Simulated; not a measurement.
# Monolayer H-TaSe2: surface electronic structure, part 3 of 4

How far below the vacuum do the levels of monolayer H-TaSe2 lie, and where along the normal do they sit? The plain 1×1 cell leaves out the charge-density wave that the real sheet forms. Spin–orbit coupling is left out of the bands unless a step names it.

From the literature, measured:
- Band energy, lower non-dispersive band, below Fermi level: 0.9 eV (ARPES; MBE-grown monolayer on bilayer graphene; 10 K; Weak non-dispersive state, seen in the graphene K-point spectrum and overlapping graphene pi bands; charge density wave phase). “Controlling structure and interfacial interaction of monolayer TaSe2 on bilayer graphene”, 2024, pmc:11018566.
- Band energy, first non-dispersive CDW state, below Fermi level: 0.3 eV (ARPES; MBE monolayer on bilayer graphene; Weak non-dispersive feature seen near graphene K point, overlapping graphene pi bands; charge-density-wave phase on a substrate.). “Controlling structure and interfacial interaction of monolayer TaSe2 on bilayer graphene”, 2024, arxiv:2407.19207.

DFT, LDA, plane-wave PAW, default files, scalar-relativistic.

So far, work function, upper face (eV): step 3 (relaxation) 5.60.

## 4. Bands by layer (continued)

Peaks of A(k,E) at the labelled points: for each region the eleven nearest the zero at most, each over 6 % of that point's highest, and the highest may be left out; weight and spread sum the levels within three half widths or 0.3 eV, so near peaks share levels. Peaks of the spectral function, the first 40 of 51 rows:

```
point  weight on  E (eV)  A (1/eV)  weight near the peak  rms spread of levels (eV)
    K      total    -4.8     6.039                     4                      0.064
    K      total   -3.92     3.943                     2                          0
    K      total    -3.3     4.118                     4                      0.247
    K      total   -2.82     3.938                     4                      0.247
    K      total   -1.78     3.437                     2                          0
    K      total    0.72      3.29                     2                          0
    K      total    2.42     3.314                     2                          0
    K        top   -4.78     1.711                 1.132                      0.064
    K        top   -3.92     1.103                  0.56                          0
    K        top    -3.3     1.083                 1.266                       0.24
    K        top   -2.82     1.432                 1.266                       0.24
    K        top   -1.78     0.963                 0.557                          0
    K        top    0.72     0.356                 0.211                          0
    K        top    2.42     0.139                 0.069                          0
    K     middle   -4.82     1.242                 0.801                      0.061
    K     middle   -3.92     1.017                 0.504                          0
    K     middle    -3.3     1.531                 0.997                      0.167
    K     middle   -1.78      0.99                 0.581                          0
    K     middle    0.72     2.376                 1.461                          0
    K     middle    2.42     2.579                 1.581                          0
    Γ      total   -5.68     3.221                     2                          0
    Γ      total   -1.84     8.732                     6                      0.074
    Γ      total    -0.7     6.772                     4                          0
    Γ      total    0.56     3.456                     2                          0
    Γ        top   -5.68     0.718                 0.447                          0
    Γ        top   -1.78     1.653                 1.156                      0.078
    Γ        top    -0.7     1.437                  0.85                          0
    Γ        top    0.56     0.682                 0.391                          0
    Γ     middle   -5.68     1.578                 0.982                          0
    Γ     middle   -1.86     4.185                   2.7                      0.052
    Γ     middle    -0.7     2.433                 1.422                          0
    Γ     middle    0.56     1.372                 0.797                          0
    M      total   -5.82     3.317                     2                          0
    M      total   -4.56     3.484                     2                          0
    M      total    -3.7     3.512                     2                          0
    M      total    -2.5     3.535                     2                          0
    M      total    -1.6     3.624                     2                          0
    M      total   -0.66     4.347                     4                      0.161
    M      total    -0.4     4.284                     4                      0.161
    M        top   -5.82     0.922                 0.554                          0
```

The DOS has structure finer than the step of the table below, so its rows give means over 2 eV, whole bins alone (the curve runs from -16.2 to 6.03 eV). Peaks (eV: height): total -12.4: 4.64, -2.8: 3.78, -1.5: 5.22, 3.2: 5.00; Se 4p -4.6: 1.64, -3.7: 2.24, -2.8: 2.69, -1.5: 3.82; Ta 5d -1.4: 1.19, -0.1: 1.85, 3.3: 3.18, 5.0: 1.49; Se 4s -12.4: 3.90; Ta 6s -13.7: 0.187, -13.3: 0.169, -5.0: 0.214, 5.4: 0.390.

* holds the states left over by the projection beside any projected weight of its own. Table of DOS by E, zero at the Fermi level; means over each step; values in states/eV/cell:

```
E (eV)  total   Se 4p   Ta 5d    Se 4s   Ta 6s   Ta 6p*
   -14  0.476  0.0169  0.0102    0.343   0.102  0.00341
   -12   1.52  0.0305   0.166     1.28  0.0314   0.0116
   -10      0       0       0        0       0        0
    -8      0       0       0        0       0        0
    -6  0.607   0.376   0.124   0.0263  0.0697  0.00964
    -4   2.18    1.42   0.543   0.0961  0.0820   0.0401
    -2   2.83    1.98   0.748   0.0416  0.0121   0.0505
     0   1.38   0.562   0.751   0.0118  0.0149   0.0382
     2  0.652   0.203   0.389  0.00704  0.0143   0.0396
     4   2.86   0.808    1.72   0.0751  0.0616    0.195
```

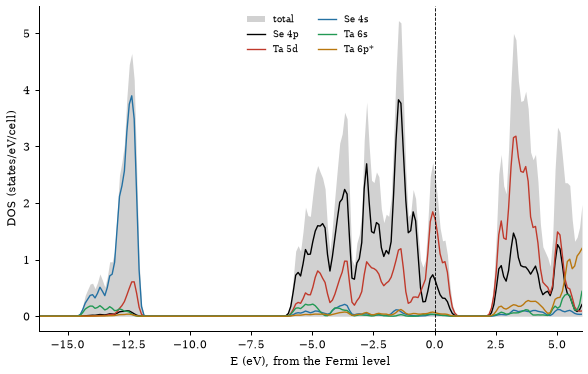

DOS against E.

Sums over each group's atoms; a table of it gives point samples, which can step over narrow peaks. DOS of the group against E, zero at the Fermi level; values in states/eV:

```
E (eV)  layer 2: Ta 5d  layer 1: Se 4p  layer 3: Se 4p  layer 1: Se 4s  layer 3: Se 4s  layer 2: Ta 6s
 -15.0               0               0               0               0               0               0
 -12.5           0.455          0.0447          0.0447            1.76            1.76          0.0736
 -10.0               0               0               0               0               0               0
  -7.5               0               0               0               0               0               0
  -5.0           0.517           0.647           0.647          0.0388          0.0388           0.200
  -2.5           0.840           0.751           0.751         0.00975         0.00975         0.00824
   0.0            1.65           0.309           0.309          0.0134          0.0134          0.0315
   2.5           0.712           0.208           0.208         0.00649         0.00649          0.0268
   5.0            1.22           0.520           0.520          0.0483          0.0483           0.155
```

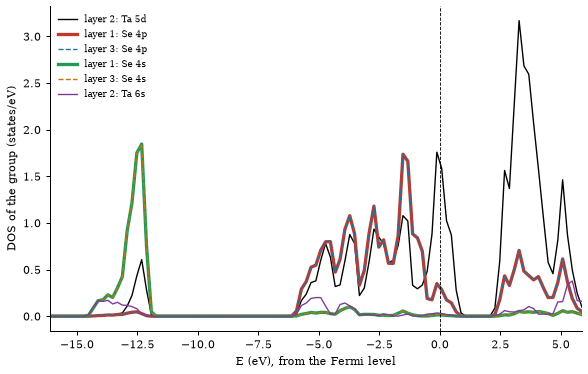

DOS of the group against E.

This run's widths, added to any smearing of the DOS itself: Gaussian 0.45 eV, Lorentzian 0.05 eV plus 0.03 an eV of depth. Table of intensity by binding energy, zero at the Fermi level; values in % of the maximum within 13 eV:

```
binding energy (eV)  60 eV  1486.7 eV  2984.3 eV  5414.7 eV
                  0   71.7       36.9       30.5       21.3
                  2   70.6       59.2       45.6       31.2
                  4   61.7       61.6       48.3       34.9
                  6   8.58       9.02       7.16       5.31
                  8  0.876      0.942      0.850      0.749
                 10   1.46       1.72       1.71       1.67
                 12   43.3       50.0       50.7       50.4
                 14   11.6       16.9       17.5       18.0
                 16  0.880       1.14       1.16       1.16
```

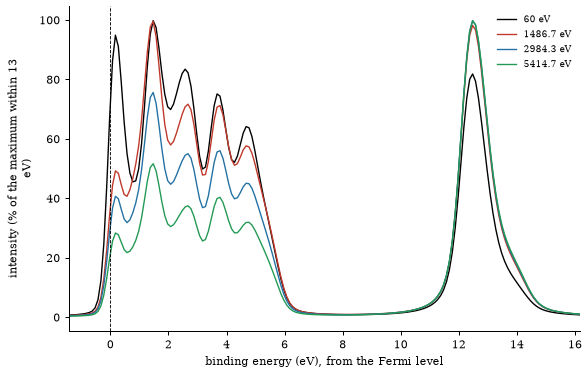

Intensity, plotted against binding energy.

Maxima picked by a test of local sharpness, so broad peaks and shoulders can be missing; peaks within 0.45 eV of a curve's cut are left out. Valence peaks, by row:

```
photon energy (eV)  binding energy (eV)  height (% of the maximum within 13 eV)  main shell  its share (%)
                60                12.45                                   81.96       Se 4s          67.92
                60                  4.7                                   64.38       Ta 5d          83.56
                60                  3.7                                   75.53       Ta 5d           80.8
                60                  2.6                                   83.52       Ta 5d          86.31
                60                  1.5                                     100       Ta 5d          81.65
                60                  0.2                                    95.4       Ta 5d          96.28
              1487                 12.5                                   98.38       Se 4s          87.71
              1487                  4.7                                    57.8       Se 4p          55.17
              1487                 3.75                                   71.58       Se 4p          55.66
              1487                 2.65                                   71.74       Se 4p          57.13
              1487                 1.45                                     100       Se 4p          63.66
              1487                  0.2                                   49.69       Ta 5d          75.41
              2984                 12.5                                     100       Se 4s          89.61
              2984                  4.7                                   45.22       Se 4p          48.82
              2984                 3.75                                   56.29       Se 4p             49
              2984                 2.65                                   55.11       Se 4p          51.49
              2984                 1.45                                   75.91       Se 4p          58.06
              2984                  0.2                                   41.04       Ta 5d           78.3
              5415                 12.5                                     100       Se 4s          92.46
              5415                 4.75                                   32.04       Se 4p          44.19
              5415                 3.75                                   40.52       Se 4p          43.99
              5415                 2.65                                   37.54       Se 4p          48.85
              5415                 1.45                                   51.82       Se 4p          54.97
              5415                  0.2                                   28.58       Ta 5d          78.03
```

From the Fermi level. Planar mean, electrostatic potential against z:

```
z (Å)  planar mean, electrostatic potential (eV)
    0                                       5.60
    1                                       5.60
    2                                       5.60
    3                                       5.60
    4                                       5.60
    5                                       5.58
    6                                       5.04
    7                                      -2.49
    8                                      -5.05
    9                                      -14.6
   10                                      -5.85
   11                                      -3.80
   12                                       4.05
   13                                       5.53
   14                                       5.60
   15                                       5.60
   16                                       5.60
   17                                       5.60
   18                                       5.60
```

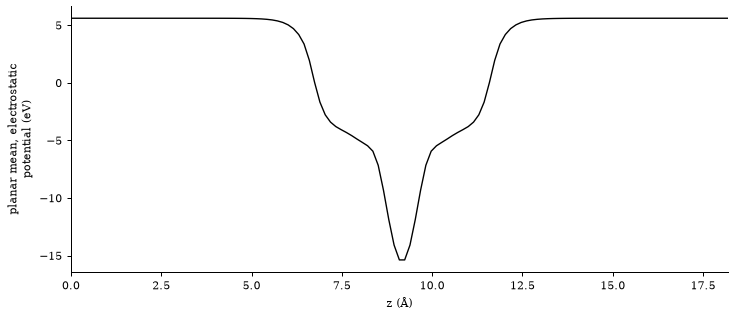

Planar mean, electrostatic potential against z.

The intensity has structure finer than the step of the table below, so its rows give means over 2 eV, whole bins alone (the curve runs from -16.2 to 1.43 eV). Peaks (eV: height): Se K-beta valence -2.1: 100.0; Se K-beta valence, E along x -2.4: 96.9; Se K-beta valence, E along y -2.4: 96.9; Se K-beta valence, E along z -1.8: 109; Se L3-N1 -12.6: 100.0.

Shapes are the site's partial DOS without matrix elements, which overweights lines from ligand s bands. The intensity by emission energy less the core level's binding energy, zero at the Fermi level; means over each step; values in % of the unpolarised maximum:

```
emission energy less the core level's binding energy (eV)  Se K-beta valence  Se K-beta valence, E along x  Se K-beta valence, E along y  Se K-beta valence, E along z  Se L3-N1  Ta L-beta5
                                                      -14               3.43                          3.37                          3.37                          3.55      44.8        15.4
                                                      -12               4.74                          4.71                          4.71                          4.81      70.4        20.5
                                                      -10               6.47                          6.51                          6.51                          6.38      11.3        21.8
                                                       -8               13.7                          14.0                          14.0                          12.9      3.61        31.0
                                                       -6               42.1                          43.8                          43.8                          38.8      4.18        56.1
                                                       -4               84.9                          83.8                          83.8                          87.0      7.33        87.4
                                                       -2               96.8                          92.5                          92.5                           105      4.30        97.9
                                                        0               52.1                          48.0                          48.0                          59.3      1.73        74.5
```

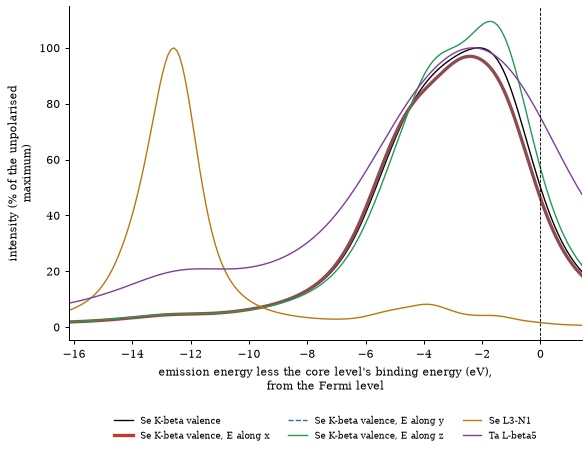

Intensity against emission energy less the core level's binding energy.

Window up to 6.0 eV. Shell moments, by row:

```
element  shell  occupied states an atom  centre of occupied part (eV)  rms width of occupied part (eV)  centre up to the window's top (eV)  rms width up to the window's top (eV)
     Se     4s                    1.796                        -11.85                            2.767                              -10.78                                  4.824
     Se     4p                    4.266                        -2.919                            1.828                              -1.301                                  3.316
     Ta     6s                   0.6124                        -8.306                            4.669                              -2.528                                  7.472
     Ta    6p*                   0.2795                        -3.646                            3.508                                3.56                                  3.638
     Ta     5d                    3.968                        -3.381                            3.244                              0.5207                                  4.052
```

The broadened DOS, unweighted empty DOS by E, zero at the Fermi level; read off at these points:

```
E (eV)  broadened DOS, unweighted empty DOS (states/eV/cell)
 -0.93                                                3.1e-5
 -0.53                                                0.0195
 -0.12                                                 0.587
 -0.03                                                 0.887
  0.17                                                  1.31
  0.28                                                  1.32
  0.57                                                 0.790
  0.97                                                0.0951
  1.38                                               0.00158
  1.68                                               0.00122
  2.08                                                 0.112
  2.48                                                  1.24
  2.88                                                  2.75
  3.17                                                  3.89
  3.38                                                  4.18
  3.58                                                  3.95
  3.98                                                  3.00
  4.38                                                  1.72
  4.67                                                  1.48
  5.08                                                  2.59
  5.17                                                  2.66
  5.47                                                  2.19
```

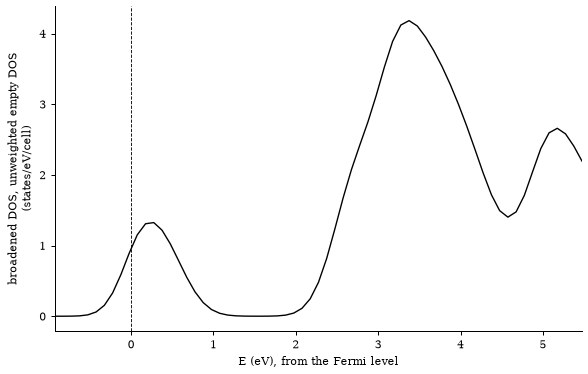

Broadened DOS, unweighted empty DOS, plotted against E.

Recipe: projected DOS times atomic cross section and asymmetry factor (linear light, 30° from the polarisation), occupied states only, Fermi edge at 300 K, a Lorentzian width of 0.05 eV growing by 0.03 eV per eV of binding energy, and a resolution of 0.45 eV. Each atom is damped by exp[−depth/(λ cos θ)], θ = 30° from the normal, λ from the universal curve. The files freeze Ta 4f, so the spectra stop above those lines. Curves are cut 10 eV under the photon energy, above any shell that the free atom's threshold puts out of reach, or at the lower edge of the window: 16.2 eV at 60 eV, 16.2 eV at 1486.7 eV, 16.2 eV at 2984.3 eV and 16.2 eV at 5414.7 eV. A star in tables and legends marks shells that hold the states left over by the projection (1.1 % of the filled ones), a stand-in for orbitals that the files don't project on. Matrix elements of the solid and inelastic losses aren't modelled, nor non-dipole terms, which matter above 3 keV.

How the area divides among the shells (%):

```
shell  60 eV  1486.7 eV  2984.3 eV  5414.7 eV
Se 4s   18.4       29.2       35.7       45.6
Se 4p    9.9       39.6       32.3       25.8
Ta 6s    0.3        1.0        1.5        2.3
Ta 5d   71.2       30.0       30.3       26.0
```

Cross sections used, in Mb an electron:

```
shell  60 eV  1486.7 eV  2984.3 eV  5414.7 eV
Se 4s  0.091     0.0011     2.8e-4     8.1e-5
Se 4p  0.044     6.9e-4     1.3e-4     2.4e-5
Ta 6s  0.013     2.3e-4     7.0e-5     2.4e-5
Ta 5d   0.43     0.0012     2.6e-4     5.2e-5
```

Regions along c: top from 10.4 to 14.8 Å, middle from 8.3 to 10.0 Å.

States with weight above 0.08 nearest the zero at K of the zone, within the window kept, -5.8 to 3.0 eV (levels that the program groups as degenerate share a row):

```
E (eV)  weight, total  weight, top  weight, middle  spin
 -3.30           1.00         0.24            0.43  down
 -3.30           1.00         0.24            0.43    up
 -2.81           1.00         0.39            0.07  down
 -2.81           1.00         0.39            0.07    up
 -1.77           1.00         0.28            0.29  down
 -1.77           1.00         0.28            0.29    up
  0.71           1.00         0.10            0.73  down
  0.71           1.00         0.10            0.73    up
  2.41           1.00         0.04            0.79  down
  2.41           1.00         0.04            0.79    up
```

States with weight above 0.08 nearest the zero at Γ of the zone, within the window kept, -5.8 to 3.0 eV (levels that the program groups as degenerate share a row):

```
E (eV)  weight, total  weight, top  weight, middle  spin
 -5.69           1.00         0.22            0.49  down
 -5.69           1.00         0.22            0.49    up
 -1.87           2.00         0.26            1.18  down
 -1.87           2.00         0.26            1.18    up
 -1.72           1.00         0.32            0.17  down
 -1.72           1.00         0.32            0.17    up
 -0.70           2.00         0.42            0.71  down
 -0.70           2.00         0.42            0.71    up
  0.57           1.00         0.20            0.40  down
  0.57           1.00         0.20            0.40    up
```

States with weight above 0.08 nearest the zero at M of the zone, within the window kept, -5.8 to 3.0 eV (levels that the program groups as degenerate share a row):

```
E (eV)  weight, total  weight, top  weight, middle  spin
 -3.69           1.00         0.23            0.44  down
 -3.69           1.00         0.23            0.44    up
 -2.50           1.00         0.23            0.32  down
 -2.50           1.00         0.23            0.32    up
 -1.60           1.00         0.31            0.24  down
 -1.60           1.00         0.31            0.24    up
 -0.70           1.00         0.33            0.15  down
 -0.70           1.00         0.33            0.15    up
 -0.38           1.00         0.14            0.56  down
 -0.38           1.00         0.14            0.56    up
```

The largest force component on a free atom is 0.108 eV/Å. The relaxation held a dispersion term that this run leaves out, so the two needn't agree; the term doesn't enter the levels. The starting moments died away, so the state found is non-magnetic. At the Fermi level the DOS is 2.54 states/eV a cell, and on the broadened curves Ta 5d holds 69 % of the total there.

Measured cost: 33 s on 2 threads of Arm Neoverse V2, shared host (SCF, states at listed k-points, fields at the nuclei and DOS, LDA, spin-polarised, TaSe2, 3 atoms, k-mesh 12×12×1, cutoff 420 eV).

(Part 3 of 4 ends here.)

[Logs are printed without paths, hosts, clocks, repeated set-up lines and the standing remarks that a program may print on its own settings, such as how far it seeks lower states.]

[Hosts, paths, dates, database ids (printed as entryN), source tags and the programs' standing remarks are cut or masked in the printed files.]

[Maps of the electrostatic potential energy from the program leave out the sawtooth potential of an applied field or a dipole correction, so their vacuum need not be flat; work functions include it.]
